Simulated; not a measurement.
# C6H5F3Hf: single points with varied inputs

Aim: run C6H5F3Hf under a spread of inputs, and see what each costs and gives.

Computed with an electronic-structure code, Gaussian basis. Level: the settings change from run to run.

1 further run of the same task is left out (it didn't finish).

## 1. The relaxed structure

An earlier PBE0-D4 in a triple-zeta def2 set relaxation fixed the geometry. Hf takes a core potential in def2 sets; no spin-orbit term is included.

SMILES `[F][Hf]([F])([F])[c]1ccccc1`, 15 atoms, charge 0, spin multiplicity 1.

Atoms are counted from 1 here; the program's logs count them from 0.

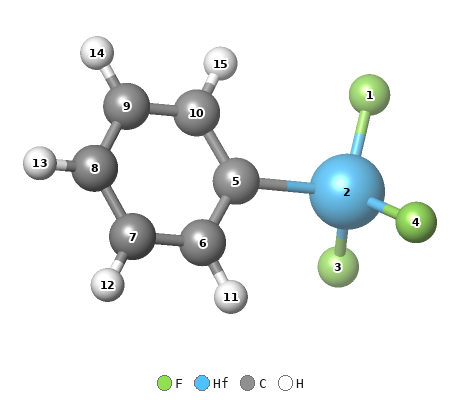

The geometry (fluorine green, hafnium blue, carbon grey, hydrogen white); atoms are numbered from 1 in the order of the file.

## 2. RPA/def2-mTZVPP

This run has a grid of angular degree 47.

in.yaml reads:

```yaml
crystal:
  periodic: [false, false, false]
  atoms:
    - {symbol: F, position_ang: [-3.051986, -1.850973, 1.025988]}
    - {symbol: Hf, position_ang: [-2.518264, -0.857016, -0.506409]}
    - {symbol: F, position_ang: [-2.441252, -1.919423, -2.082235]}
    - {symbol: F, position_ang: [-3.588661, 0.689163, -0.791856]}
    - {symbol: C, position_ang: [-0.475869, -0.163475, -0.091247]}
    - {symbol: C, position_ang: [0.224873, 0.616926, -1.020117]}
    - {symbol: C, position_ang: [1.514392, 1.057966, -0.766465]}
    - {symbol: C, position_ang: [2.134301, 0.725551, 0.429748]}
    - {symbol: C, position_ang: [1.464333, -0.045705, 1.367883]}
    - {symbol: C, position_ang: [0.174129, -0.484082, 1.108250]}
    - {symbol: H, position_ang: [-0.235197, 0.893453, -1.966214]}
    - {symbol: H, position_ang: [2.037316, 1.660960, -1.500362]}
    - {symbol: H, position_ang: [3.142815, 1.069078, 0.630865]}
    - {symbol: H, position_ang: [1.948386, -0.305513, 2.302743]}
    - {symbol: H, position_ang: [-0.329326, -1.086921, 1.859447]}
basis:
  gaussian: {orbitals: def2-mTZVPP, final_grid: {core_spheres: 20, valence_spheres: 16, degree: 47}}
hamiltonian: {xc: {name: HSE06}}
correlation: {method: rpa}
```

Launch:

```
$ dft run in.yaml --threads 4 --pin off --events-out ev --progress --plain --max-ram 66560MiB --backend cpu
```

Output:

```text
Functional definition: HSE06
  name "HSE06"
  cite "Heyd, Scuseria & Ernzerhof, J. Chem. Phys. 118, 8207 (2003) doi:10.1063/1.1564060"
  cite "Krukau, Vydrov, Izmaylov & Scuseria, J. Chem. Phys. 125, 224106 (2006) doi:10.1063/1.2404663"
  cite "Heyd & Scuseria, J. Chem. Phys. 120, 7274 (2004) doi:10.1063/1.1668634"
  cite "Ernzerhof & Perdew, J. Chem. Phys. 109, 3313 (1998) doi:10.1063/1.476928"
  cite "Perdew, Burke & Ernzerhof, Phys. Rev. Lett. 77, 3865 (1996) doi:10.1103/PhysRevLett.77.3865"
  parent pbe
  parameter a = 0.25
  parameter omega = 0.11/bohr
  # The whole range is PBE's own exchange, as in plane waves. The composition of these papers is wPBEh.
  exchange = pbe_x - a*pbe_x_sr(omega) + a*exact_x_sr(omega)
  correlation = pbe_c
2321 factors; integrals over basis functions are off by at most 1.2e-3 eV
145 factors; integrals over basis functions are off by at most 2.4e-7 eV
mean field evaluation 1: about -15738.8514 eV, gradient 9.3e1 eV
mean field evaluation 2: about -15739.3128 eV, gradient 9.2e1 eV
mean field evaluation 4: about -15755.3754 eV, gradient 2.1e1 eV
mean field evaluation 8: about -15756.5434 eV, gradient 7.3e-1 eV
mean field evaluation 16: about -15756.5698 eV, gradient 9.3e-4 eV
mean field -15756.56979191 eV, -579.0432596661 hartree, gradient 6.1e-6 eV, S^2 0.000000; 0 other end points of the search recorded, 0 dependent functions left out
9 core orbitals not correlated: weight in the atoms' cores, before any rotation towards them, 1.000 or more for the frozen orbitals, at most 0.000 for the correlated occupied ones
reference -15681.89603139 eV, -576.2990495828 hartree; 31, 31 occupied and 207, 207 virtual orbitals, 2321 factors
Total energy: -15746.65953686 eV, -578.6790645105 hartree
```

It took 19 s on 4 threads of AMD EPYC 7R13, shared host; peak memory 1.1 GiB.

## 3. r2SCAN0/def2-SVPD

This run has D3(BJ) with three-body dispersion.

Changes to in.yaml since step 2:

```diff
@@ -19,4 +19,4 @@
 basis:
-  gaussian: {orbitals: def2-mTZVPP, final_grid: {core_spheres: 20, valence_spheres: 16, degree: 47}}
-hamiltonian: {xc: {name: HSE06}}
-correlation: {method: rpa}
+  gaussian: {orbitals: def2-SVPD}
+hamiltonian: {xc: {name: r2SCAN0}, dispersion: d3bjatm}
+output: {forces: true}
```

The command is unchanged.

Output:

```text
Functional definition: r2SCAN0
  name "r2SCAN0"
  cite "Bursch, Neugebauer, Ehlert & Grimme, J. Chem. Phys. 156, 134105 (2022) doi:10.1063/5.0086040"
  cite "Furness, Kaplan, Ning, Perdew & Sun, J. Phys. Chem. Lett. 11, 8208 (2020) doi:10.1021/acs.jpclett.0c02405"
  cite "Furness, Kaplan, Ning, Perdew & Sun, J. Phys. Chem. Lett. 11, 9248 (2020) doi:10.1021/acs.jpclett.0c03077"
  parent r2scan
  parameter a = 0.25
  parameter k0 = 0.174
  parameter k1 = 0.065
  parameter a1 = 4.9479
  exchange = (1 - a)*r2scan_x(k0 = k0, k1 = k1, a1 = a1) + a*exact_x
  correlation = r2scan_c
2235 factors; their error is unknown
mean field evaluation 1: about -15735.5209 eV, gradient 7.8e1 eV
mean field evaluation 2: about -15710.0098 eV, gradient 1.4e2 eV
mean field evaluation 4: about -15747.8458 eV, gradient 5.5e0 eV
mean field evaluation 8: about -15747.9205 eV, gradient 2.2e-1 eV
mean field evaluation 16: about -15748.0010 eV, gradient 2.1e-3 eV
mean field -15748.00098404 eV, -578.7283617852 hartree, gradient 1.1e-5 eV, S^2 0.000000; 0 other end points of the search recorded, 0 dependent functions left out
the calculation of the forces begins
reference -15748.00100168 eV, -578.7283624333 hartree; 40, 40 occupied and 224, 224 virtual orbitals, 2235 factors
Total energy: -15748.15032815 eV, -578.7338500799 hartree
Atom 0 at    -3.051986    -1.850973     1.025988 Å, force    -0.067253    -0.149302     0.241460 eV/Å
Atom 1 at    -2.518264    -0.857016    -0.506409 Å, force     0.197783     0.055134     0.065662 eV/Å
Atom 2 at    -2.441252    -1.919423    -2.082235 Å, force     0.019896    -0.167303    -0.262405 eV/Å
Atom 3 at    -3.588661     0.689163    -0.791856 Å, force    -0.167204     0.257849    -0.051957 eV/Å
Atom 4 at    -0.475869    -0.163475    -0.091247 Å, force    -0.146274    -0.053638    -0.020842 eV/Å
Atom 5 at     0.224873     0.616926    -1.020117 Å, force    -0.055261     0.019213    -0.087117 eV/Å
Atom 6 at     1.514392     1.057966    -0.766465 Å, force     0.036532     0.046274    -0.058707 eV/Å
Atom 7 at     2.134301     0.725551     0.429748 Å, force     0.070535     0.023464     0.014826 eV/Å
Atom 8 at     1.464333    -0.045705     1.367883 Å, force     0.039370    -0.021164     0.076113 eV/Å
Atom 9 at     0.174129    -0.484082     1.108250 Å, force    -0.051040    -0.052941     0.059279 eV/Å
Atom 10 at    -0.235197     0.893453    -1.966214 Å, force    -0.044923     0.036951    -0.112247 eV/Å
Atom 11 at     2.037316     1.660960    -1.500362 Å, force     0.056396     0.067744    -0.084553 eV/Å
Atom 12 at     3.142815     1.069078     0.630865 Å, force     0.116933     0.040008     0.023164 eV/Å
Atom 13 at     1.948386    -0.305513     2.302743 Å, force     0.050116    -0.031029     0.104955 eV/Å
Atom 14 at    -0.329326    -1.086921     1.859447 Å, force    -0.055607    -0.071260     0.092367 eV/Å
Dipole moment:     0.415906     0.135266     0.097194 e Å
```

It took 12 s on 4 threads of AMD EPYC 7R13, shared host; peak memory 1.2 GiB.

Largest force 0.312 eV/Å, dipole 2.15 D.

## 4. PBEsol/def2-SVPD

Set apart from the defaults: charge -1, multiplicity 2, D4 dispersion.

Changes to in.yaml since step 3:

```diff
@@ -20,3 +20,5 @@
   gaussian: {orbitals: def2-SVPD}
-hamiltonian: {xc: {name: r2SCAN0}, dispersion: d3bjatm}
+total_charge: -1
+magnetization: {spin_polarized: true, initial_magnetization: 1}
+hamiltonian: {xc: {name: PBEsol}, dispersion: d4}
 output: {forces: true}
```

Same command.

Output:

```text
Functional definition: PBEsol
  name "PBEsol"
  cite "Perdew et al., Phys. Rev. Lett. 100, 136406 (2008) doi:10.1103/PhysRevLett.100.136406"
  cite "Perdew, Burke & Ernzerhof, Phys. Rev. Lett. 77, 3865 (1996) doi:10.1103/PhysRevLett.77.3865"
  parent pbesol
  exchange = pbesol_x
  correlation = pbesol_c
2209 factors; their error is unknown
mean field evaluation 1: about -15674.5377 eV, gradient 5.3e1 eV
mean field evaluation 2: about -15254.0190 eV, gradient 2.6e2 eV
mean field evaluation 4: about -15683.4894 eV, gradient 3.1e1 eV
mean field evaluation 8: about -15689.8276 eV, gradient 6.2e-1 eV
mean field evaluation 16: about -15689.6634 eV, gradient 4.2e-3 eV
mean field evaluation 32: about -15688.4302 eV, gradient 9.1e0 eV
mean field evaluation 64: about -15689.0008 eV, gradient 2.9e0 eV
mean field -15689.66336168 eV, -576.5844937061 hartree, gradient 8.1e-6 eV, S^2 0.752739; 8 other end points of the search recorded, 0 dependent functions left out
the calculation of the forces begins
reference -15689.66343322 eV, -576.5844963350 hartree; 41, 40 occupied and 223, 224 virtual orbitals, 2209 factors
Total energy: -15689.83193171 eV, -576.5906885404 hartree
Atom 0 at    -3.051986    -1.850973     1.025988 Å, force    -0.394344    -0.745327     1.142819 eV/Å
Atom 1 at    -2.518264    -0.857016    -0.506409 Å, force     1.942572     0.294136     1.156996 eV/Å
Atom 2 at    -2.441252    -1.919423    -2.082235 Å, force    -0.020282    -0.911986    -1.696279 eV/Å
Atom 3 at    -3.588661     0.689163    -0.791856 Å, force    -1.076149     1.507482    -0.500626 eV/Å
Atom 4 at    -0.475869    -0.163475    -0.091247 Å, force    -2.629293    -0.903256    -0.501383 eV/Å
Atom 5 at     0.224873     0.616926    -1.020117 Å, force     0.897631     0.648069    -0.497604 eV/Å
Atom 6 at     1.514392     1.057966    -0.766465 Å, force    -0.725593    -0.066058    -0.502292 eV/Å
Atom 7 at     2.134301     0.725551     0.429748 Å, force     1.143466     0.417818     0.171364 eV/Å
Atom 8 at     1.464333    -0.045705     1.367883 Å, force    -0.800073    -0.487995     0.264527 eV/Å
Atom 9 at     0.174129    -0.484082     1.108250 Å, force     0.919648    -0.011832     0.823228 eV/Å
Atom 10 at    -0.235197     0.893453    -1.966214 Å, force    -0.281733     0.193838    -0.627209 eV/Å
Atom 11 at     2.037316     1.660960    -1.500362 Å, force     0.346533     0.418915    -0.524012 eV/Å
Atom 12 at     3.142815     1.069078     0.630865 Å, force     0.675002     0.230987     0.132236 eV/Å
Atom 13 at     1.948386    -0.305513     2.302743 Å, force     0.315074    -0.192908     0.656060 eV/Å
Atom 14 at    -0.329326    -1.086921     1.859447 Å, force    -0.312458    -0.391885     0.502174 eV/Å
Dipole moment:    -0.781705    -0.277996    -0.132244 e Å
```

Run time: 21 s. Hardware: 4 threads of AMD EPYC 7R13, shared host; peak memory 0.86 GiB.

Largest force 2.825 eV/Å, ⟨S²⟩ 0.753.

## 5. CAM-B3LYP/def2-SVPD

Options: a grid of angular degree 47.

Changes to in.yaml since step 4:

```diff
@@ -19,6 +19,4 @@
 basis:
-  gaussian: {orbitals: def2-SVPD}
-total_charge: -1
-magnetization: {spin_polarized: true, initial_magnetization: 1}
-hamiltonian: {xc: {name: PBEsol}, dispersion: d4}
+  gaussian: {orbitals: def2-SVPD, final_grid: {core_spheres: 20, valence_spheres: 16, degree: 47}}
+hamiltonian: {xc: {name: CAM-B3LYP}}
 output: {forces: true}
```

Same command.

Output:

```text
Functional definition: CAM-B3LYP
  name "CAM-B3LYP"
  cite "Yanai, Tew & Handy, Chem. Phys. Lett. 393, 51 (2004) doi:10.1016/j.cplett.2004.06.011"
  cite "Iikura, Tsuneda, Yanai & Hirao, J. Chem. Phys. 115, 3540 (2001) doi:10.1063/1.1383587"
  cite "Becke, Phys. Rev. A 38, 3098 (1988) doi:10.1103/PhysRevA.38.3098"
  cite "Lee, Yang & Parr, Phys. Rev. B 37, 785 (1988) doi:10.1103/PhysRevB.37.785"
  cite "Vosko, Wilk & Nusair, Can. J. Phys. 58, 1200 (1980) doi:10.1139/p80-159"
  parameter alpha = 0.19
  parameter beta = 0.46
  parameter omega = 0.33/bohr
  parameter ac = 0.81
  # Exact exchange under (alpha + beta erf(omega r))/r, Becke's under what is left of 1/r.
  exchange = (1 - alpha - beta)*b88_x + beta*b88_x_sr(omega) + alpha*exact_x + beta*exact_x_lr(omega)
  correlation = (1 - ac)*vwn5_c + ac*lyp_c
2227 factors; their error is unknown
781 factors; integrals over basis functions are off by at most 2.5e-5 eV
mean field evaluation 1: about -15738.9764 eV, gradient 7.8e1 eV
mean field evaluation 2: about -15724.2260 eV, gradient 1.3e2 eV
mean field evaluation 4: about -15751.0823 eV, gradient 4.7e0 eV
mean field evaluation 8: about -15751.1469 eV, gradient 4.2e-1 eV
mean field evaluation 16: about -15751.1473 eV, gradient 5.9e-5 eV
mean field -15751.14727225 eV, -578.8439857441 hartree, gradient 3.9e-5 eV, S^2 0.000000; 0 other end points of the search recorded, 0 dependent functions left out
the calculation of the forces begins
reference -15751.14745576 eV, -578.8439924881 hartree; 40, 40 occupied and 224, 224 virtual orbitals, 2227 factors
Total energy: -15751.14745576 eV, -578.8439924881 hartree
Atom 0 at    -3.051986    -1.850973     1.025988 Å, force    -0.126662    -0.251527     0.395028 eV/Å
Atom 1 at    -2.518264    -0.857016    -0.506409 Å, force     0.204865     0.058897     0.064535 eV/Å
Atom 2 at    -2.441252    -1.919423    -2.082235 Å, force     0.027033    -0.281664    -0.421065 eV/Å
Atom 3 at    -3.588661     0.689163    -0.791856 Å, force    -0.280037     0.416036    -0.075833 eV/Å
Atom 4 at    -0.475869    -0.163475    -0.091247 Å, force    -0.132983    -0.048800    -0.018238 eV/Å
Atom 5 at     0.224873     0.616926    -1.020117 Å, force    -0.027821     0.008909    -0.043019 eV/Å
Atom 6 at     1.514392     1.057966    -0.766465 Å, force     0.026901     0.033255    -0.041137 eV/Å
Atom 7 at     2.134301     0.725551     0.429748 Å, force     0.047906     0.013730     0.013912 eV/Å
Atom 8 at     1.464333    -0.045705     1.367883 Å, force     0.037768    -0.009867     0.052709 eV/Å
Atom 9 at     0.174129    -0.484082     1.108250 Å, force    -0.031036    -0.026637     0.024329 eV/Å
Atom 10 at    -0.235197     0.893453    -1.966214 Å, force    -0.081962     0.063437    -0.196914 eV/Å
Atom 11 at     2.037316     1.660960    -1.500362 Å, force     0.109160     0.128681    -0.158708 eV/Å
Atom 12 at     3.142815     1.069078     0.630865 Å, force     0.223531     0.076255     0.044507 eV/Å
Atom 13 at     1.948386    -0.305513     2.302743 Å, force     0.098357    -0.057417     0.199162 eV/Å
Atom 14 at    -0.329326    -1.086921     1.859447 Å, force    -0.095019    -0.123287     0.160733 eV/Å
Dipole moment:     0.392213     0.127394     0.092041 e Å
```

Run time: 15 s. Hardware: 4 threads of AMD EPYC 7R13, shared host; peak memory 1.5 GiB.

Largest force 0.507 eV/Å, dipole 2.03 D.

## 6. MP2/def2-mTZVPP

This run has charge -1, multiplicity 2, correlated electrons set to all, the search for lower states set to full.

Changes to in.yaml since step 5:

```diff
@@ -19,4 +19,8 @@
 basis:
-  gaussian: {orbitals: def2-SVPD, final_grid: {core_spheres: 20, valence_spheres: 16, degree: 47}}
-hamiltonian: {xc: {name: CAM-B3LYP}}
+  gaussian: {orbitals: def2-mTZVPP}
+total_charge: -1
+magnetization: {spin_polarized: true, initial_magnetization: 1}
+hamiltonian: {xc: {name: HF}}
+correlation: {method: mp2, electrons: all}
+scf: {lower_state_search: full}
 output: {forces: true}
```

Launched as before.

Output:

```text
Functional definition: HF
  name "HF"
  cite "Fock, Z. Phys. 61, 126 (1930) doi:10.1007/BF01340294"
  parent pbe
  exchange = exact_x
  correlation = 0
2321 factors; integrals over basis functions are off by at most 1.2e-3 eV
mean field evaluation 1: about -15674.1789 eV, gradient 4.0e1 eV
mean field evaluation 2: about -15674.4694 eV, gradient 4.0e1 eV
mean field evaluation 4: about -15682.2071 eV, gradient 3.8e0 eV
mean field evaluation 8: about -15682.4476 eV, gradient 9.1e-1 eV
mean field evaluation 16: about -15682.6150 eV, gradient 2.5e-2 eV
mean field evaluation 32: about -15682.6104 eV, gradient 5.0e-1 eV
mean field evaluation 64: about -15682.0993 eV, gradient 9.6e-1 eV
mean field evaluation 96: about -15595.7090 eV, gradient 1.6e2 eV
mean field evaluation 128: about -15600.3863 eV, gradient 1.5e2 eV
mean field evaluation 160: about -15681.7532 eV, gradient 7.7e-1 eV
mean field evaluation 192: about -15682.6119 eV, gradient 2.1e-1 eV
mean field evaluation 224: about -15682.0406 eV, gradient 7.3e-2 eV
mean field evaluation 256: about -15682.1070 eV, gradient 1.2e0 eV
mean field -15682.61503157 eV, -576.3254723520 hartree, gradient 4.5e-6 eV, S^2 1.084982; 15 other end points of the search recorded, 0 dependent functions left out
reference -15682.61503157 eV, -576.3254723520 hartree; 41, 40 occupied and 206, 207 virtual orbitals, 2321 factors
second order -50.43721157 eV of doubles, -0.00000000 eV of singles
the calculation of the forces begins
Total energy: -15733.05224314 eV, -578.1790056897 hartree
Atom 0 at    -3.051986    -1.850973     1.025988 Å, force    -0.564502    -0.648631     0.806004 eV/Å
Atom 1 at    -2.518264    -0.857016    -0.506409 Å, force     3.147157     0.976441     0.833224 eV/Å
Atom 2 at    -2.441252    -1.919423    -2.082235 Å, force    -0.254312    -0.741662    -1.107350 eV/Å
Atom 3 at    -3.588661     0.689163    -0.791856 Å, force    -0.971828     0.894072    -0.297476 eV/Å
Atom 4 at    -0.475869    -0.163475    -0.091247 Å, force    -3.377035    -1.226319    -0.520168 eV/Å
Atom 5 at     0.224873     0.616926    -1.020117 Å, force     2.659942     1.455722    -0.555751 eV/Å
Atom 6 at     1.514392     1.057966    -0.766465 Å, force    -2.181303    -0.793664    -0.334898 eV/Å
Atom 7 at     2.134301     0.725551     0.429748 Å, force     1.352153     0.585452     0.022748 eV/Å
Atom 8 at     1.464333    -0.045705     1.367883 Å, force    -2.520069    -0.945627    -0.330425 eV/Å
Atom 9 at     0.174129    -0.484082     1.108250 Å, force     2.809430     0.465313     1.528441 eV/Å
Atom 10 at    -0.235197     0.893453    -1.966214 Å, force     0.032117     0.012747     0.002780 eV/Å
Atom 11 at     2.037316     1.660960    -1.500362 Å, force    -0.052989    -0.012193    -0.021718 eV/Å
Atom 12 at     3.142815     1.069078     0.630865 Å, force    -0.062682    -0.018379    -0.018529 eV/Å
Atom 13 at     1.948386    -0.305513     2.302743 Å, force    -0.063905    -0.028190     0.000337 eV/Å
Atom 14 at    -0.329326    -1.086921     1.859447 Å, force     0.047827     0.024919    -0.007219 eV/Å
Dipole moment:    -1.537243    -0.527804    -0.300480 e Å
```

Wall time 1.9 min (4 threads of AMD EPYC 7R13, shared host); peak memory 1.5 GiB.

Largest force 3.630 eV/Å, ⟨S²⟩ 1.085. The spin excess of 0.33 shows a contaminated determinant.

## 7. r2SCANh/ANO-RCC-VTZP

Set apart from the defaults: a grid of angular degree 47, D4 dispersion.

Changes to in.yaml since step 6:

```diff
@@ -19,8 +19,3 @@
 basis:
-  gaussian: {orbitals: def2-mTZVPP}
-total_charge: -1
-magnetization: {spin_polarized: true, initial_magnetization: 1}
-hamiltonian: {xc: {name: HF}}
-correlation: {method: mp2, electrons: all}
-scf: {lower_state_search: full}
-output: {forces: true}
+  gaussian: {orbitals: ANO-RCC-VTZP, final_grid: {core_spheres: 20, valence_spheres: 16, degree: 47}}
+hamiltonian: {xc: {name: r2SCANh}, dispersion: d4}
```

Launch:

```
$ dft run in.yaml --threads 4 --pin off --events-out ev --progress --plain --max-ram 66560MiB --backend cuda --devices 0, --max-vram 37GiB
```

Output:

```text
Functional definition: r2SCANh
  name "r2SCANh"
  cite "Bursch, Neugebauer, Ehlert & Grimme, J. Chem. Phys. 156, 134105 (2022) doi:10.1063/5.0086040"
  cite "Furness, Kaplan, Ning, Perdew & Sun, J. Phys. Chem. Lett. 11, 8208 (2020) doi:10.1021/acs.jpclett.0c02405"
  cite "Furness, Kaplan, Ning, Perdew & Sun, J. Phys. Chem. Lett. 11, 9248 (2020) doi:10.1021/acs.jpclett.0c03077"
  parent r2scan
  parameter a = 0.1
  parameter k0 = 0.174
  parameter k1 = 0.065
  parameter a1 = 4.9479
  exchange = (1 - a)*r2scan_x(k0 = k0, k1 = k1, a1 = a1) + a*exact_x
  correlation = r2scan_c
3274 factors; their error is unknown
mean field evaluation 1: about -424803.6648 eV, gradient 1.0e2 eV
mean field evaluation 2: about -424624.4569 eV, gradient 3.3e2 eV
mean field evaluation 4: about -424821.0447 eV, gradient 2.4e1 eV
mean field evaluation 8: about -424821.5955 eV, gradient 4.3e-1 eV
mean field evaluation 16: about -424821.9038 eV, gradient 2.0e-3 eV
mean field -424821.90376342 eV, -15611.9170086771 hartree, gradient 2.4e-5 eV, S^2 0.000000; 0 other end points of the search recorded, 0 dependent functions left out
reference -424821.90379076 eV, -15611.9170096819 hartree; 70, 70 occupied and 374, 374 virtual orbitals, 3274 factors
Total energy: -424822.02434527 eV, -15611.9214399782 hartree
Relativity: scalar
```

Run time: 13 s. Hardware: 1 × H100 (card shared with other runs) with 4 threads of AMD EPYC 7R13, shared host; peak host memory 1.4 GiB.

(Part 1 of 2 ends here.)
